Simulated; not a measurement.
# P: a listed cell, distorted in several ways

A set of self-consistent runs on P under moves of single atoms, random distortions, distortions that keep the symmetry, other functionals, to map its energy surface near the listed cell.

Method: DFT PBE, scalar-relativistic, plane waves, PAW.

### 1 The structure to begin with

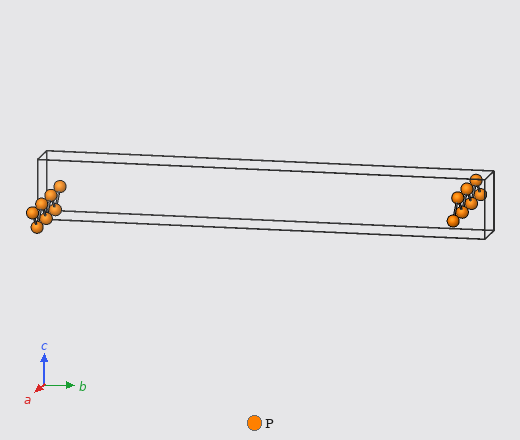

The starting structure, seen slightly off an axis (phosphorus orange). 3×1×1 cells are drawn. Atoms on the faces are drawn again on the opposite ones.

As a file:

```cif
data_structure
_symmetry_space_group_name_H-M 'Pmna'
_symmetry_Int_Tables_number 53
_cell_length_a 3.2837
_cell_length_b 34.8570
_cell_length_c 4.6321
_cell_angle_alpha 90.000
_cell_angle_beta 90.000
_cell_angle_gamma 90.000
_cell_volume 530.19
loop_
_atom_site_label
_atom_site_type_symbol
_atom_site_symmetry_multiplicity
_atom_site_Wyckoff_symbol
_atom_site_fract_x
_atom_site_fract_y
_atom_site_fract_z
_atom_site_occupancy
P1 P 4 h 0.00000 0.97026 0.59215 1
```

The structure comes from the Materials Project (structure only).

### 2 A distortion that keeps the symmetry

What differs from the listed cell: strain xx, yy, zz, yz, xz, xy = -1.5, -0.9, -4.2, +0.0, +0.0, +0.0 %; atoms moved by 0.10 Å root mean square, at most 0.10 Å.

The input, input.yaml:

```yaml
crystal:
  lattice:
    - [3.2331583131, 0.0, 0.0]
    - [0.0, 34.5583062344, 0.0]
    - [0.0, 0.0, 4.437583473]
  atoms:
    - { symbol: P, position: [0.0, 0.9726515503, 0.5802104208] }
    - { symbol: P, position: [0.0, 0.0273484497, 0.4197895792] }
    - { symbol: P, position: [0.5, 0.0273484497, 0.0802104208] }
    - { symbol: P, position: [0.5, 0.9726515503, 0.9197895792] }
basis:
  ecutwfc: 420
kpoints:
  mp_grid: { grid: [8, 1, 6] }
hamiltonian:
  xc: pbe
scf:
  occupations: { method: gaussian, width: 0.02 }
output:
  forces: true
  stress: true
  eigenvalues: true
```

Command:

```sh
> dft run input.yaml --threads 1 --pin off --max-ram 1331MiB --backend cpu --events-out ev --progress --plain --runs-dir out
```

Output (excerpt; [...] marks lines left out):

```text
Warning: RAYON_NUM_THREADS=1 ignored (pool sized by the plan → 1); use --threads N
[...]
Pseudopotentials: kind: paw
Pseudopotential: P, paw, valence charge 5, recommended cutoff 420 eV (normal), P.paw
Functional definition: PBE
[...]
Crystal: 4 atoms, lattice volume = 495.822 Å³
Basis set: ecut = 420 eV, 9711 PW (Γ), exchange–correlation on 48×480×60 points (8 copies of the dense FFT grid, shifted against one another)
Bands: 14, of which v1, the nominal top of the filled ones, is band 10 counted from 1 (9 counted from 0)
Symmetry: 8 space group operations
Space group: Pmna (ITA 53), of the structure as read, at distance tolerance 7.9e-5 Å
k-points: 20 of 48
[...]
SCF iter   1: F=—  HF=-3021.895470 eV  |F-HF|=—  |Δ(HF+E_count)|=         —  Δρ=1.23e-3  dr2=9.42e-3  ethr=1.77e-3  ⟨swp⟩=14.1  Hψ=2990  notcnv=0
[...]
SCF iter   6: F=-3021.895005 eV  HF=-3021.895005 eV  |F-HF|=7.36e-9  |Δ(HF+E_count)|=   1.04e-6  Δρ=1.90e-6  dr2=3.89e-8  ethr=5.00e-10  ⟨swp⟩=9.2  Hψ=1748  notcnv=0
[...]
SCF converged after 6 iterations
Free energy (F): -3021.895005 eV
[...]
E sigma→0 (E₀):  -3021.895005 eV
Fermi energy:    -2.895578 eV
[...]
--- Forces (eV/Å), atoms counted from 1 ---
  atom   1  P      0.00000000    -3.33287151     1.03133496
  atom   2  P      0.00000000     3.33287151    -1.03133496
  atom   3  P      0.00000000     3.33287151     1.03133496
  atom   4  P      0.00000000    -3.33287151    -1.03133496
[...]
--- Stress (GPa, compression-positive) ---
        1.074609       0.000000       0.000000
        0.000000       4.071434       0.000000
        0.000000       0.000000       1.020564
  P = ⅓ Tr σ = 2.0555 GPa (20.555 kbar)
--- Band table (eV; the first three rows and the last of 20) ---
  k-point 0: bands = ["-19.3099", "-15.5961", "-13.6213", "-9.2885", "-8.7366", "-7.3493", "-7.0089", "-4.8472", "-4.4832", "-3.3330", "-1.6622", "-1.4999", "-0.4943", "-0.2527"]
[...]
```

Wall time 22 s (1 thread of an x86-64 CPU, shared host); peak memory 0.57 GiB.

### 3 A random distortion, cell strained

What differs from the listed cell: strain xx, yy, zz, yz, xz, xy = +1.5, +0.8, +2.7, +1.0, -0.1, +0.4 %; atoms moved by 0.06 Å root mean square, at most 0.09 Å.

The input, input.yaml:

```yaml
crystal:
  lattice:
    - [3.3332134967, 0.0146454256, -0.0035135887]
    - [0.1554623582, 35.1421615035, 0.3311417944]
    - [-0.0049563306, 0.0440048047, 4.755390805]
  atoms:
    - { symbol: P, position: [0.0001370394, 0.9681875299, 0.5937741791] }
    - { symbol: P, position: [-0.0004202541, 0.029219306, 0.4086199913] }
    - { symbol: P, position: [0.5026128841, 0.0321880041, 0.0855208758] }
    - { symbol: P, position: [0.4976733759, 0.9704048731, 0.9120871127] }
basis:
  ecutwfc: 420
kpoints:
  mp_grid: { grid: [8, 1, 6] }
hamiltonian:
  xc: pbe
scf:
  occupations: { method: gaussian, width: 0.02 }
output:
  forces: true
  stress: true
  eigenvalues: true
  populations: true
```

Command:

```sh
> dft run input.yaml --threads 1 --pin off --max-ram 1331MiB --backend cpu --events-out ev --progress --plain --runs-dir out
```

Output (excerpt; [...] marks lines left out):

```text
Warning: RAYON_NUM_THREADS=1 ignored (pool sized by the plan → 1); use --threads N
[...]
[... 3 set-up lines as earlier in the session ...]
[...]
Crystal: 4 atoms, lattice volume = 556.969 Å³
Basis set: ecut = 420 eV, 10925 PW (Γ), exchange–correlation on 48×480×64 points (8 copies of the dense FFT grid, shifted against one another)
Bands: 14, of which v1, the nominal top of the filled ones, is band 10 counted from 1 (9 counted from 0)
Symmetry: 1 space group operations
Space group: P1 (ITA 1), of the structure as read, at distance tolerance 8.2e-5 Å
k-points: 26 of 48 (time reversal used)
[...]
SCF iter   1: F=—  HF=-3022.580639 eV  |F-HF|=—  |Δ(HF+E_count)|=         —  Δρ=9.23e-4  dr2=8.25e-3  ethr=1.77e-3  ⟨swp⟩=12.0  Hψ=3460  notcnv=0
[...]
SCF converged after 7 iterations
Free energy (F): -3022.579508 eV
[...]
E sigma→0 (E₀):  -3022.579508 eV
Fermi energy:    -3.029929 eV
[...]
--- Forces (eV/Å), atoms counted from 1 ---
  atom   1  P     -0.04472190     0.41916354     0.20530766
  atom   2  P      0.06048354    -0.16707950    -0.42334910
  atom   3  P     -0.15931910    -0.64449378     0.38476805
  atom   4  P      0.14355805     0.39241982    -0.16674111
[...]
--- Stress (GPa, compression-positive) ---
       -0.490748      -0.063914       0.085064
       -0.063914      -0.511681      -0.021347
        0.085065      -0.021347      -0.618884
  P = ⅓ Tr σ = -0.5404 GPa (-5.404 kbar)
--- Band table (eV; the first three rows and the last of 26) ---
  k-point 0: bands = ["-17.9014", "-15.6775", "-12.4305", "-8.8235", "-8.3356", "-7.6004", "-6.4297", "-5.0288", "-4.9581", "-3.4912", "-2.5687", "-1.6063", "-0.7890", "-0.1719"]
[...]
--- Löwdin populations: 4 sites ---
  site symbol       q [e]
     0      P      4.9127
     1      P      4.9272
     2      P      4.9194
     3      P      4.9267
  spilling = 0.015697 (of n_electrons = 20.000000)
```

Run time: 53 s. Hardware: 1 thread of an x86-64 CPU, shared host; peak memory 0.6 GiB.

Site by site:

```csv
atom,Löwdin electrons
P1,4.91
P2,4.93
P3,4.92
P4,4.93
```

The Löwdin counts miss 0.31 of the 20 electrons, which the atomic orbitals do not span, so they are no charges.

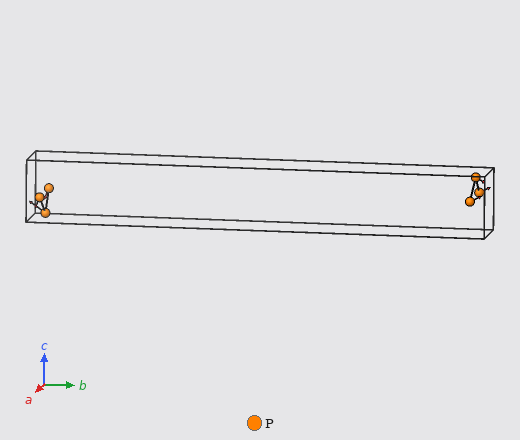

The distorted cell with the forces as red arrows; the longest stands for 0.77 eV/Å.

### 4 Functional and cell changed: r2SCAN

Against the listed cell: strain xx, yy, zz, yz, xz, xy = +0.7, +0.7, +0.7, +0.0, +0.0, +0.0 %.

The input, input.yaml:

```yaml
crystal:
  lattice:
    - [3.3079287933, 0.0, 0.0]
    - [0.0, 35.1139273084, 0.0]
    - [0.0, 0.0, 4.6662231743]
  atoms:
    - { symbol: P, position: [0.0, 0.97026143, 0.59215072] }
    - { symbol: P, position: [0.0, 0.02973857, 0.40784928] }
    - { symbol: P, position: [0.5, 0.02973857, 0.09215072] }
    - { symbol: P, position: [0.5, 0.97026143, 0.90784928] }
basis:
  ecutwfc: 500
kpoints:
  mp_grid: { grid: [8, 1, 6] }
hamiltonian:
  xc: r2scan
scf:
  occupations: { method: gaussian, width: 0.02 }
output:
  forces: true
  stress: true
  eigenvalues: true
```

Command:

```sh
> dft run input.yaml --threads 1 --pin off --max-ram 1331MiB --backend cpu --events-out ev --progress --plain --runs-dir out
```

Output (excerpt; [...] marks lines left out):

```text
Warning: RAYON_NUM_THREADS=1 ignored (pool sized by the plan → 1); use --threads N
[...]
[... 1 set-up line as earlier in the session ...]
Pseudopotential: P, paw, valence charge 5, recommended cutoff 500 eV (meta_gga), P.paw
Functional definition: r2SCAN
[...]
Crystal: 4 atoms, lattice volume = 542.002 Å³
Basis set: ecut = 500 eV, 13725 PW (Γ), exchange–correlation on 100×1080×144 points (64 copies of the dense FFT grid, shifted against one another)
Bands: 14, of which v1, the nominal top of the filled ones, is band 10 counted from 1 (9 counted from 0)
[... 1 set-up line as earlier in the session ...]
Space group: Pmna (ITA 53), of the structure as read, at distance tolerance 8.2e-5 Å
k-points: 20 of 48
[...]
SCF iter   1: F=—  HF=-3036.494703 eV  |F-HF|=—  |Δ(HF+E_count)|=         —  Δρ=2.06e-3  dr2=3.58e-2  dr2_τ=3.12e-2  ethr=1.77e-3  ⟨swp⟩=10.8  Hψ=2500  notcnv=0
[...]
SCF iter   6: F=-3036.515370 eV  HF=-3036.515370 eV  |F-HF|=7.72e-8  |Δ(HF+E_count)|=   1.81e-6  Δρ=1.73e-6  dr2=1.82e-8  dr2_τ=3.85e-10  ethr=5.00e-10  ⟨swp⟩=8.9  Hψ=1734  notcnv=0
[...]
SCF converged after 6 iterations
Free energy (F): -3036.515370 eV
[...]
E sigma→0 (E₀):  -3036.515370 eV
Fermi energy:    -2.949721 eV
[...]
--- Forces (eV/Å), atoms counted from 1 ---
  atom   1  P      0.00000000     0.07881551     0.03561667
  atom   2  P      0.00000000    -0.07881551    -0.03561667
  atom   3  P      0.00000000    -0.07881551     0.03561667
  atom   4  P      0.00000000     0.07881551    -0.03561667
[...]
--- Stress (GPa, compression-positive) ---
       -0.223131       0.000000       0.000000
        0.000000      -0.097287       0.000000
        0.000000       0.000000      -0.143882
  P = ⅓ Tr σ = -0.1548 GPa (-1.548 kbar)
--- Band table (eV; the first three rows and the last of 20) ---
  k-point 0: bands = ["-19.2373", "-16.6777", "-13.1768", "-9.4712", "-8.3547", "-8.1639", "-7.1410", "-5.5074", "-5.1599", "-3.5075", "-2.3920", "-1.7156", "-0.6818", "-0.0818"]
[...]
```

Wall time 80 s (1 thread of an x86-64 CPU, shared host); peak memory 1.2 GiB.

### 5 A distortion that keeps the symmetry

Against the listed cell: strain xx, yy, zz, yz, xz, xy = -0.3, +0.4, +1.5, +0.0, +0.0, +0.0 %; atoms moved by 0.10 Å root mean square, at most 0.10 Å.

The input, input.yaml:

```yaml
crystal:
  lattice:
    - [3.2727272321, 0.0, 0.0]
    - [0.0, 34.9936705515, 0.0]
    - [0.0, 0.0, 4.7029092852]
  atoms:
    - { symbol: P, position: [0.0, 0.9731158508, 0.5943141027] }
    - { symbol: P, position: [0.0, 0.0268841492, 0.4056858973] }
    - { symbol: P, position: [0.5, 0.0268841492, 0.0943141027] }
    - { symbol: P, position: [0.5, 0.9731158508, 0.9056858973] }
basis:
  ecutwfc: 420
kpoints:
  mp_grid: { grid: [8, 1, 6] }
hamiltonian:
  xc: pbe
scf:
  occupations: { method: gaussian, width: 0.02 }
output:
  forces: true
  stress: true
  eigenvalues: true
```

Command:

```sh
> dft run input.yaml --threads 1 --pin off --max-ram 1331MiB --backend cpu --events-out ev --progress --plain --runs-dir out
```

Output (excerpt; [...] marks lines left out):

```text
Warning: RAYON_NUM_THREADS=1 ignored (pool sized by the plan → 1); use --threads N
[...]
[... 3 set-up lines as earlier in the session ...]
[...]
Crystal: 4 atoms, lattice volume = 538.599 Å³
Basis set: ecut = 420 eV, 10597 PW (Γ), exchange–correlation on 48×480×64 points (8 copies of the dense FFT grid, shifted against one another)
Bands: 14, of which v1, the nominal top of the filled ones, is band 10 counted from 1 (9 counted from 0)
[... 1 set-up line as earlier in the session ...]
Space group: Pmna (ITA 53), of the structure as read, at distance tolerance 8.1e-5 Å
k-points: 20 of 48
[...]
SCF iter   1: F=—  HF=-3022.235142 eV  |F-HF|=—  |Δ(HF+E_count)|=         —  Δρ=1.10e-3  dr2=9.13e-3  ethr=1.77e-3  ⟨swp⟩=12.8  Hψ=2837  notcnv=0
[...]
SCF iter   6: F=-3022.233492 eV  HF=-3022.233492 eV  |F-HF|=4.45e-8  |Δ(HF+E_count)|=   1.00e-6  Δρ=1.52e-6  dr2=2.43e-8  ethr=5.00e-10  ⟨swp⟩=9.1  Hψ=1694  notcnv=0
[...]
SCF converged after 6 iterations
Free energy (F): -3022.233492 eV
[...]
E sigma→0 (E₀):  -3022.233492 eV
Fermi energy:    -2.939477 eV
[...]
--- Forces (eV/Å), atoms counted from 1 ---
  atom   1  P      0.00000000    -2.21018537     0.41441238
  atom   2  P      0.00000000     2.21018537    -0.41441238
  atom   3  P      0.00000000     2.21018537     0.41441238
  atom   4  P      0.00000000    -2.21018537    -0.41441238
[...]
--- Stress (GPa, compression-positive) ---
        0.450117       0.000000       0.000000
        0.000000       2.474116       0.000000
        0.000000       0.000000       0.769803
  P = ⅓ Tr σ = 1.2313 GPa (12.313 kbar)
--- Band table (eV; the first three rows and the last of 20) ---
  k-point 0: bands = ["-19.1335", "-15.9681", "-13.7919", "-9.4018", "-8.4613", "-7.8167", "-7.2402", "-5.1638", "-4.7761", "-3.4774", "-2.0414", "-1.6523", "-0.8887", "-0.8601"]
[...]
```

Wall time 21 s (1 thread of an x86-64 CPU, shared host); peak memory 0.6 GiB.

(Continued in part 2 of 2.)
